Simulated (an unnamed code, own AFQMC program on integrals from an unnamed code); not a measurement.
# GeH2O (singlet): AFQMC on the coupled-cluster ladder at scale of all distances = 1.522, cc-pVDZ

How near does AFQMC come to the top of the ladder for GeH2O (singlet)?

The runs use the unnamed code, Gaussian basis, and an in-house AFQMC program on its integrals; all values are calculated; cc-pVDZ, frozen cores.

The runs, in order: PBE (unrestricted); r2SCAN (unrestricted); PBE0 (unrestricted); B3LYP (unrestricted); wB97M-V (unrestricted); B2PLYP (unrestricted); CCSD(T) on RHF; CCSDT(Q) on RHF; Phaseless AFQMC, CISD trial on RHF; UHF; CCSD(T) on UHF; CCSDT(Q) on UHF; Phaseless AFQMC, CISD trial on UHF.

12 further runs of the same task are left out: 2 for a known fault of the program, 10 that didn't finish.

**1. The geometry**

The geometry derives from a PBE0/def2-TZVP stationary point (not a proven minimum). All distances are scaled together. No spin-orbit coupling is included. The filled d shell of Ge may be among the frozen orbitals whatever the setting's name suggests; the logs give the count.

4 atoms, charge 0, spin multiplicity 1.

Atoms are counted from 1 here; the program's logs count them from 0.

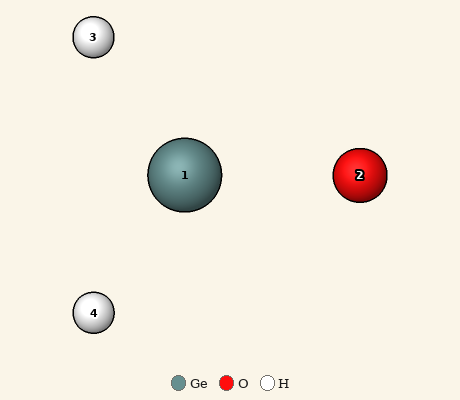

The structure; germanium teal, oxygen red, hydrogen white; atoms are numbered from 1 in the order of the file.

Coordinates:

```mol
GeH2O
  3D, bonds by distance, orders not assigned

  4  0  0  0  0  0  0  0  0  0999 V2000
    0.0000    0.0000    0.4097 Ge  0  0
    0.0000    0.0000   -2.0746 O   0  0
    0.0000    1.9582    1.7021 H   0  0
    0.0000   -1.9582    1.7021 H   0  0
M  END
```

**2. PBE (unrestricted)**

in.yaml reads:

```yaml
crystal:
  periodic: [false, false, false]
  atoms:
    - {symbol: Ge, position_ang: [0.000000, 0.000000, 0.409712]}
    - {symbol: O, position_ang: [0.000000, 0.000000, -2.074618]}
    - {symbol: H, position_ang: [0.000000, 1.958213, 1.702065]}
    - {symbol: H, position_ang: [0.000000, -1.958213, 1.702065]}
basis:
  gaussian: {orbitals: cc-pVDZ}
magnetization: {spin_polarized: true, initial_magnetization: 0}
hamiltonian: {xc: {name: PBE}}
output: {orbitals: {seedname: orbitals}}
```

Run with:

```sh
> dft run in.yaml --threads 1 --pin off --events-out ev --progress --plain --max-ram 1382MiB
```

Output:

```text
Functional definition: PBE
  name "PBE"
  cite "Perdew, Burke & Ernzerhof, Phys. Rev. Lett. 77, 3865 (1996) doi:10.1103/PhysRevLett.77.3865"
  parent pbe
  parameter kappa = 0.804
  parameter beta = 0.06672455060314922
  exchange = pbe_x(kappa = kappa, mu = beta*pi^2/3)
  correlation = pbe_c(beta = beta)
626 factors; their error is unknown
mean field evaluation 1: about -58556.1062 eV, gradient 6.0e1 eV
mean field evaluation 2: about -58173.3976 eV, gradient 1.1e2 eV
mean field evaluation 4: about -58529.0510 eV, gradient 8.4e1 eV
mean field evaluation 8: about -58577.7891 eV, gradient 5.8e-1 eV
mean field evaluation 16: about -58577.8833 eV, gradient 1.6e0 eV
mean field evaluation 32: about -58578.3159 eV, gradient 1.1e-1 eV
mean field evaluation 64: about -58575.7944 eV, gradient 2.4e1 eV
mean field evaluation 96: about -58577.1077 eV, gradient 1.9e-3 eV
mean field evaluation 128: about -58578.0610 eV, gradient 9.0e-1 eV
mean field evaluation 160: about -58578.0787 eV, gradient 2.7e0 eV
mean field evaluation 192: about -58578.0995 eV, gradient 4.7e0 eV
mean field evaluation 224: about -58578.3196 eV, gradient 4.8e-6 eV
mean field -58578.31957310 eV, -2152.7135385002 hartree, gradient 4.8e-6 eV, S^2 1.091691; 20 other end points of the search recorded, 0 dependent functions left out
reference -58578.31960502 eV, -2152.7135396732 hartree; 21, 21 occupied and 30, 30 virtual orbitals, 626 factors
Total energy: -58578.31960502 eV, -2152.7135396732 hartree
```

It took 21 s on 1 thread of Intel Xeon Platinum 8488C (Sapphire Rapids), shared host.

From the report: ⟨S²⟩ of the determinant 1.092 (pure singlet: 0.00). The determinant is far from a pure spin state, so its energy mixes those of several spin states (harmless only where they are near-degenerate, as at dissociation).

**3. r2SCAN (unrestricted)**

Changes to in.yaml since step 2:

```diff
@@ -10,3 +10,2 @@
 magnetization: {spin_polarized: true, initial_magnetization: 0}
-hamiltonian: {xc: {name: PBE}}
-output: {orbitals: {seedname: orbitals}}
+hamiltonian: {xc: {name: r2SCAN}}
```

Launched as before.

Output, cut to the lines that bear on the results:

```text
Functional definition: r2SCAN
  name "r2SCAN"
  cite "Furness, Kaplan, Ning, Perdew & Sun, J. Phys. Chem. Lett. 11, 8208 (2020) doi:10.1021/acs.jpclett.0c02405"
  cite "Furness, Kaplan, Ning, Perdew & Sun, J. Phys. Chem. Lett. 11, 9248 (2020) doi:10.1021/acs.jpclett.0c03077"
  parent r2scan
[...]
626 factors; their error is unknown
[...]
mean field -58587.42075789 eV, -2153.0480008723 hartree, gradient 8.8e-6 eV, S^2 1.235873; 14 other end points of the search recorded, 0 dependent functions left out
reference -58587.42076789 eV, -2153.0480012397 hartree; 21, 21 occupied and 30, 30 virtual orbitals, 626 factors
Total energy: -58587.42076789 eV, -2153.0480012397 hartree
```

Run time: 21 s. Hardware: 1 thread of Intel Xeon Platinum 8488C (Sapphire Rapids), shared host.

From the report: ⟨S²⟩ of the determinant 1.236 (pure singlet: 0.00). The determinant is far from a pure spin state, so its energy mixes those of several spin states (harmless only where they are near-degenerate, as at dissociation).

**4. PBE0 (unrestricted)**

Changes to in.yaml since step 3:

```diff
@@ -10,2 +10,3 @@
 magnetization: {spin_polarized: true, initial_magnetization: 0}
-hamiltonian: {xc: {name: r2SCAN}}
+hamiltonian: {xc: {name: PBE0}}
+output: {orbitals: {seedname: orbitals}}
```

The command is unchanged.

Output, cut to the lines that bear on the results:

```text
Functional definition: PBE0
  name "PBE0"
  cite "Adamo & Barone, J. Chem. Phys. 110, 6158 (1999) doi:10.1063/1.478522"
  cite "Perdew, Burke & Ernzerhof, Phys. Rev. Lett. 77, 3865 (1996) doi:10.1103/PhysRevLett.77.3865"
  parent pbe
[...]
542 factors; integrals over basis functions are off by at most 1.0e-3 eV
[...]
mean field -58579.14395392 eV, -2152.7438339367 hartree, gradient 5.3e-6 eV, S^2 1.146961; 9 other end points of the search recorded, 0 dependent functions left out
reference -58579.14397850 eV, -2152.7438348400 hartree; 21, 21 occupied and 30, 30 virtual orbitals, 542 factors
Total energy: -58579.14397850 eV, -2152.7438348400 hartree
```

Run time: 10 s. Hardware: 1 thread of Intel Xeon Platinum 8488C (Sapphire Rapids), shared host.

From the report: ⟨S²⟩ of the determinant 1.147 (pure singlet: 0.00). The determinant is far from a pure spin state, so its energy mixes those of several spin states (harmless only where they are near-degenerate, as at dissociation).

**5. B3LYP (unrestricted)**

Changes to in.yaml since step 4:

```diff
@@ -10,3 +10,2 @@
 magnetization: {spin_polarized: true, initial_magnetization: 0}
-hamiltonian: {xc: {name: PBE0}}
-output: {orbitals: {seedname: orbitals}}
+hamiltonian: {xc: {name: B3LYP}}
```

Same command.

Output, cut to the lines that bear on the results:

```text
Functional definition: B3LYP
  name "B3LYP"
  cite "Stephens, Devlin, Chabalowski & Frisch, J. Phys. Chem. 98, 11623 (1994) doi:10.1021/j100096a001"
  cite "Becke, Phys. Rev. A 38, 3098 (1988) doi:10.1103/PhysRevA.38.3098"
  cite "Lee, Yang & Parr, Phys. Rev. B 37, 785 (1988) doi:10.1103/PhysRevB.37.785"
  cite "Vosko, Wilk & Nusair, Can. J. Phys. 58, 1200 (1980) doi:10.1139/p80-159"
[...]
542 factors; integrals over basis functions are off by at most 1.0e-3 eV
[...]
mean field -58590.21032791 eV, -2153.1505156798 hartree, gradient 4.4e-6 eV, S^2 1.115584; 9 other end points of the search recorded, 0 dependent functions left out
reference -58590.21055032 eV, -2153.1505238531 hartree; 21, 21 occupied and 30, 30 virtual orbitals, 542 factors
Total energy: -58590.21055032 eV, -2153.1505238531 hartree
```

It took 9 s on 1 thread of Intel Xeon Platinum 8488C (Sapphire Rapids), shared host.

From the report: ⟨S²⟩ of the determinant 1.116 (pure singlet: 0.00). The determinant is far from a pure spin state, so its energy mixes those of several spin states (harmless only where they are near-degenerate, as at dissociation).

**6. wB97M-V (unrestricted)**

Changes to in.yaml since step 5:

```diff
@@ -10,2 +10,3 @@
 magnetization: {spin_polarized: true, initial_magnetization: 0}
-hamiltonian: {xc: {name: B3LYP}}
+hamiltonian: {xc: {name: wB97M-V}}
+output: {orbitals: {seedname: orbitals}}
```

Launched as before.

Output, cut to the lines that bear on the results:

```text
Functional definition: wB97M-V
  name "wB97M-V"
  cite "Mardirossian & Head-Gordon, J. Chem. Phys. 144, 214110 (2016) doi:10.1063/1.4952647"
  cite "Becke, J. Chem. Phys. 107, 8554 (1997) doi:10.1063/1.475007"
  cite "Vydrov & Van Voorhis, J. Chem. Phys. 133, 244103 (2010) doi:10.1063/1.3521275"
  # Of w^i u^j: cxij and so on, Table III.
[...]
  gx(w, u) = 1 - cx + cx01*u + cx10*w
  gss(w, u) = css00 + css04*u^4 + css10*w + css20*w^2 + css43*w^4*u^3
  gos(w, u) = cos00 + cos10*w + (cos20 + cos21*u)*w^2 + (cos60 + cos61*u)*w^6
[...]
      + integral(e_c_pw_mod_opposite_spin*gos(b97_w_opposite, b97_u_opposite)) + vv10(b, c)
542 factors; integrals over basis functions are off by at most 1.0e-3 eV
147 factors; integrals over basis functions are off by at most 2.1e-5 eV
[...]
mean field -58584.19178223 eV, -2152.9293382054 hartree, gradient 1.0e-6 eV, S^2 1.153421; 9 other end points of the search recorded, 0 dependent functions left out
reference -58584.19181536 eV, -2152.9293394229 hartree; 21, 21 occupied and 30, 30 virtual orbitals, 542 factors
Total energy: -58584.19181536 eV, -2152.9293394229 hartree
```

Run time: 34 s. Hardware: 1 thread of Intel Xeon Platinum 8488C (Sapphire Rapids), shared host; peak memory 0.25 GiB.

From the report: ⟨S²⟩ of the determinant 1.153 (pure singlet: 0.00). The determinant is far from a pure spin state, so its energy mixes those of several spin states (harmless only where they are near-degenerate, as at dissociation).

**7. B2PLYP (unrestricted)**

Changes to in.yaml since step 6:

```diff
@@ -10,3 +10,3 @@
 magnetization: {spin_polarized: true, initial_magnetization: 0}
-hamiltonian: {xc: {name: wB97M-V}}
-output: {orbitals: {seedname: orbitals}}
+hamiltonian: {xc: {name: B2PLYP}}
+correlation: {electrons: outside_noble_gas}
```

The command is unchanged.

Output, cut to the lines that bear on the results:

```text
Functional definition: B2PLYP
  name "B2PLYP"
  cite "Grimme, J. Chem. Phys. 124, 034108 (2006) doi:10.1063/1.2148954"
  cite "Becke, Phys. Rev. A 38, 3098 (1988) doi:10.1103/PhysRevA.38.3098"
  cite "Lee, Yang & Parr, Phys. Rev. B 37, 785 (1988) doi:10.1103/PhysRevB.37.785"
[...]
542 factors; integrals over basis functions are off by at most 1.0e-3 eV
[...]
mean field -58573.18499237 eV, -2152.5248461387 hartree, gradient 2.1e-6 eV, S^2 1.327139; 12 other end points of the search recorded, 0 dependent functions left out
15 core orbitals not correlated: weight in the atoms' cores, before any rotation towards them, 1.000 or more for the frozen orbitals, at most 0.000 for the correlated occupied ones
reference -58573.18513458 eV, -2152.5248513649 hartree; 6, 6 occupied and 30, 30 virtual orbitals, 542 factors
second order -7.62534393 eV of doubles, -0.00000000 eV of singles
Total energy: -58575.24397744 eV, -2152.6005124445 hartree
```

Run time: 17 s. Hardware: 1 thread of Intel Xeon Platinum 8488C (Sapphire Rapids), shared host.

From the report: ⟨S²⟩ of the determinant 1.327 (pure singlet: 0.00). The determinant is far from a pure spin state, so its energy mixes those of several spin states (harmless only where they are near-degenerate, as at dissociation).

**8. CCSD(T) on RHF**

Changes to in.yaml since step 7:

```diff
@@ -9,4 +9,3 @@
   gaussian: {orbitals: cc-pVDZ}
-magnetization: {spin_polarized: true, initial_magnetization: 0}
-hamiltonian: {xc: {name: B2PLYP}}
-correlation: {electrons: outside_noble_gas}
+magnetization: {spin_polarized: false}
+correlation: {method: ccsd_t, electrons: outside_noble_gas, hamiltonian_folder: ham}
```

The command is unchanged.

Output, cut to the lines that bear on the results:

```text
Functional definition: HF
  name "HF"
  cite "Fock, Z. Phys. 61, 126 (1930) doi:10.1007/BF01340294"
  parent pbe
[...]
542 factors; integrals over basis functions are off by at most 1.0e-3 eV
[...]
mean field -58531.51153136 eV, -2150.9933746940 hartree, gradient 2.4e-6 eV, S^2 0.000000; 14 other end points of the search recorded, 0 dependent functions left out; unrestricted orbitals would lower it
[...]
determinant -58531.51153136 eV, -2150.9933746940 hartree, with singles and doubles -58540.05148561 eV, -2151.3072122242 hartree
determinant -58530.03091861 eV, -2150.9389631790 hartree, with singles and doubles -58537.90847017 eV, -2151.2284578592 hartree
determinant -58529.93176596 eV, -2150.9353193865 hartree, with singles and doubles -58537.66933355 eV, -2151.2196697507 hartree
determinant -58522.82997496 eV, -2150.6743333809 hartree, with singles and doubles -58535.85072342 eV, -2151.1528370611 hartree
determinant -58521.62289091 eV, -2150.6299738601 hartree, with singles and doubles -58534.52403884 eV, -2151.1040823019 hartree
unrestricted determinant -58534.60967557 eV, -2151.1072293939 hartree, S^2 2.4689
15 core orbitals not correlated: weight in the atoms' cores, before any rotation towards them, 1.000 or more for the frozen orbitals, at most 0.000 for the correlated occupied ones
reference -58531.51153136 eV, -2150.9933746940 hartree; 6, 6 occupied and 30, 30 virtual orbitals, 542 factors
second order -6.65046558 eV of doubles, -0.00000000 eV of singles
cycle   1  -8.55470293 eV  change   -1.5e-2 eV  update   3.0e-2
[...]
cycle  20  -8.85610978 eV  change    5.1e-6 eV  update   1.5e-6
perturbative correction -0.94209722 eV, -0.0346214341 hartree
WARN: the results are in doubt because among natural orbitals full CI differs from the method by -0.180 eV
Total energy: -58541.30973835 eV, -2151.3534521596 hartree
In doubt: among natural orbitals full CI differs from the method by -0.180 eV
```

It took 23 s on 1 thread of Intel Xeon Platinum 8488C (Sapphire Rapids), shared host.

From the report: correlation -9.7982 eV; T1 0.125; largest double amplitude 0.22. The program marks this result as in doubt; its last lines say why.

This run also writes the integrals to the folder ham.

**9. CCSDT(Q) on RHF**

Changes to in.yaml since step 8:

```diff
@@ -10,2 +10,2 @@
 magnetization: {spin_polarized: false}
-correlation: {method: ccsd_t, electrons: outside_noble_gas, hamiltonian_folder: ham}
+correlation: {method: ccsdt_q, electrons: outside_noble_gas}
```

Same command.

Output, cut to the lines that bear on the results:

```text
Functional definition: HF
  name "HF"
  cite "Fock, Z. Phys. 61, 126 (1930) doi:10.1007/BF01340294"
  parent pbe
[...]
934 factors; integrals over basis functions are off by at most 1.2e-7 eV
[...]
mean field -58531.51161610 eV, -2150.9933778082 hartree, gradient 1.4e-6 eV, S^2 0.000000; 14 other end points of the search recorded, 0 dependent functions left out; unrestricted orbitals would lower it
[...]
determinant -58531.51161610 eV, -2150.9933778082 hartree, with singles and doubles -58540.05159978 eV, -2151.3072164198 hartree
determinant -58530.03099831 eV, -2150.9389661079 hartree, with singles and doubles -58537.90858326 eV, -2151.2284620152 hartree
determinant -58529.93184556 eV, -2150.9353223118 hartree, with singles and doubles -58537.66945058 eV, -2151.2196740513 hartree
determinant -58522.83011872 eV, -2150.6743386641 hartree, with singles and doubles -58535.85082891 eV, -2151.1528409376 hartree
determinant -58521.62306477 eV, -2150.6299802495 hartree, with singles and doubles -58534.52419939 eV, -2151.1040882022 hartree
unrestricted determinant -58534.60977876 eV, -2151.1072331860 hartree, S^2 2.4689
15 core orbitals not correlated: weight in the atoms' cores, before any rotation towards them, 1.000 or more for the frozen orbitals, at most 0.000 for the correlated occupied ones
reference -58531.51161610 eV, -2150.9933778082 hartree; 6, 6 occupied and 30, 30 virtual orbitals, 934 factors
second order -6.65055345 eV of doubles, -0.00000000 eV of singles
cycle   1  -7.41913455 eV  change   -7.7e-1 eV  update   1.8e-1
[...]
cycle  46  -10.01750341 eV  change   -3.9e-8 eV  update   2.9e-7
perturbative correction -1.31985259 eV, -0.0485036881 hartree
WARN: the results are in doubt because among natural orbitals full CI differs from the method by +0.581 eV
Total energy: -58542.84897211 eV, -2151.4100179567 hartree
In doubt: among natural orbitals full CI differs from the method by +0.581 eV
```

It took 30 s on 1 thread of Intel Xeon Platinum 8488C (Sapphire Rapids), shared host.

From the report: correlation -11.3374 eV; T1 0.207; largest double amplitude 0.32. The program marks this result as in doubt; its last lines say why.

**10. Phaseless AFQMC, CISD trial on RHF**

It reads the integrals that the CCSD(T) run on this determinant wrote.

Run with:

```sh
> afqmc ham --method phaseless --trial cisd --walkers 60 --populations 1 --least-time 40 --time-step 0.005 --steps-per-block 50 --equilibration-blocks 40 --max-blocks 300 --target-error 0.00084 --factor-cut 1e-05 --seed 3058 --release-times 0.24,0.51,0.99,1.62,2.4 --release-step 0.03 --release-every 4 --taylor-order 6
```

Output:

```text
orbitals 36  electrons 6 6  factors 240 of 542
reference energy -2150.99337469 Eh
CCSD correlation -0.32545578 Eh in 26 cycles, weight of the determinant in the CISD state 0.4954
energy of the start -2151.318831 Eh
 block  time / (1/Eh)  mean weight  energy / Eh
     1     0.250  0.9981  -2151.313865
     2     0.500  0.9970  -2151.312534
     3     0.750  0.9979  -2151.313194
     4     1.000  0.9999  -2151.314270
     5     1.250  1.0013  -2151.318454
     6     1.500  1.0005  -2151.330007
     7     1.750  0.9980  -2151.324748
     8     2.000  1.0015  -2151.328141
     9     2.250  0.9978  -2151.322866
    10     2.500  1.0002  -2151.322302
    17     4.250  0.9998  -2151.322549
    25     6.250  1.0011  -2151.337177
    33     8.250  1.0001  -2151.340274
    41    10.250  1.0009  -2151.355003
    49    12.250  0.9977  -2151.363365
    57    14.250  1.0044  -2151.337257
    65    16.250  1.0013  -2151.387607
    73    18.250  1.0011  -2151.339722
    81    20.250  1.0007  -2151.326299
    89    22.250  1.0018  -2151.339519
    97    24.250  1.0024  -2151.357860
   105    26.250  1.0009  -2151.308971
   113    28.250  0.9996  -2151.371837
   121    30.250  1.0010  -2151.355965
   129    32.250  0.9837  -2151.348020
   137    34.250  0.9960  -2151.332818
   145    36.250  0.9983  -2151.303420
   153    38.250  0.9957  -2151.318355
   161    40.250  1.0010  -2151.323677
   169    42.250  1.0009  -2151.359143
   177    44.250  1.0004  -2151.368747
   185    46.250  1.0005  -2151.354055
   193    48.250  0.9847  -2151.380543
   201    50.250  0.9993  -2151.367274
   209    52.250  1.0021  -2151.329210
   217    54.250  0.9992  -2151.368028
   225    56.250  1.0010  -2151.336168
   233    58.250  0.9985  -2151.327051
   241    60.250  0.9992  -2151.350540
   249    62.250  1.0008  -2151.338858
   257    64.250  1.0025  -2151.334516
   265    66.250  1.0021  -2151.321870
   273    68.250  0.9999  -2151.347635
   281    70.250  0.9987  -2151.356043
   289    72.250  0.9981  -2151.335689
   297    74.250  1.0044  -2151.338703
   305    76.250  1.0019  -2151.367283
   313    78.250  0.9991  -2151.374829
   321    80.250  0.9980  -2151.341751
   329    82.250  1.0002  -2151.321499
   337    84.250  1.0020  -2151.330682
blocks merged  error / Eh  count
     1  0.001104  300
     2  0.001358  150
     4  0.001550  75
     8  0.001807  37
    16  0.002249  18
    32  0.002016  9
released: time / (1/Eh)  energy / Eh  error  mean overlap
  0.24  -2151.345856  0.002285  0.9992
  0.51  -2151.349858  0.003214  1.0032
  0.99  -2151.348143  0.005110  0.9990
  1.62  -2151.340699  0.006810  1.0837
  2.40  -2151.353568  0.009296  1.1038
energy -2151.345217 +/- 0.002249 Eh
```

Energy -58541.0857 ± 0.0612 eV. Caveats: constraint bias not in the error; error above the target; large difference.

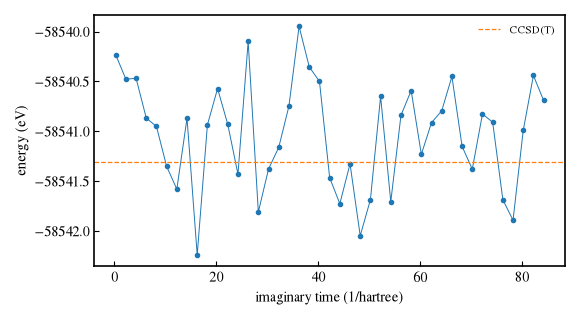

Block energies along the walk.

**11. UHF**

Changes to in.yaml since step 9:

```diff
@@ -9,3 +9,4 @@
   gaussian: {orbitals: cc-pVDZ}
-magnetization: {spin_polarized: false}
-correlation: {method: ccsdt_q, electrons: outside_noble_gas}
+magnetization: {spin_polarized: true, initial_magnetization: 0}
+hamiltonian: {xc: hf}
+output: {orbitals: {seedname: orbitals}}
```

Run with:

```sh
> dft run in.yaml --threads 1 --pin off --events-out ev --progress --plain --max-ram 1382MiB
```

Output, cut to the lines that bear on the results:

```text
Functional definition: HF
  name "HF"
  cite "Fock, Z. Phys. 61, 126 (1930) doi:10.1007/BF01340294"
  parent pbe
[...]
542 factors; integrals over basis functions are off by at most 1.0e-3 eV
[...]
mean field -58534.60967557 eV, -2151.1072293939 hartree, gradient 1.8e-6 eV, S^2 2.468856; 15 other end points of the search recorded, 0 dependent functions left out
reference -58534.60967557 eV, -2151.1072293939 hartree; 21, 21 occupied and 30, 30 virtual orbitals, 542 factors
Total energy: -58534.60967557 eV, -2151.1072293939 hartree
```

Wall time 8.5 s (1 thread of Intel Xeon Platinum 8488C (Sapphire Rapids), shared host).

From the report: ⟨S²⟩ of the determinant 2.469 (pure singlet: 0.00). The determinant is far from a pure spin state, so its energy mixes those of several spin states (harmless only where they are near-degenerate, as at dissociation).

(Continued in part 2 of 2.)
